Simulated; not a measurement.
# Contact shifts in metallic TiRh₃

TiRh₃, cubic, space group Pm3̄m (No. 221). In a metal the field turns over some spins near the Fermi level, and their density at a nucleus adds to the field there. This was computed with PBE, by applying a field of 300 T to the spins on an 11 × 11 × 11 k-mesh and dividing the contact field by it.

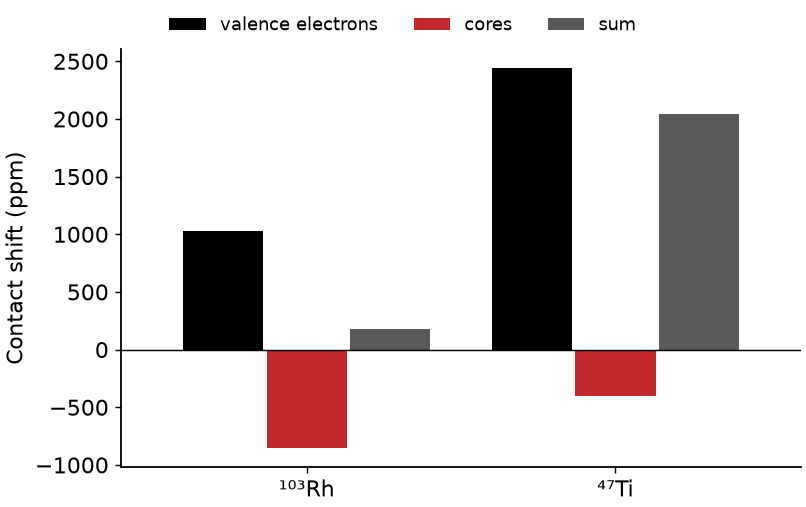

⁴⁷Ti has the largest shift, 2043 ppm (0.20 %). On Rh the polarised cores give a negative part, which takes back much of the positive one of the valence electrons, as is usual where d electrons carry the spin. The orbital shift, which can be large in transition metals, isn't computed here. With only an 8 × 8 × 8 mesh the shift of Ti comes to 1881 ppm; such shifts need dense meshes.

Measured cost of this study's runs, whether or not they are used above (PBE, spin-polarised, TiRh3, 4 atoms, cutoff 420 eV), all on 4 threads of Arm Neoverse V1, shared host:

| run | k-mesh | wall time |
| --- | --- | --- |
| SCF, fields at the nuclei and DOS | 11×11×11 | 6.4 s |
| SCF and fields at the nuclei | 8×8×8 | 4 s |
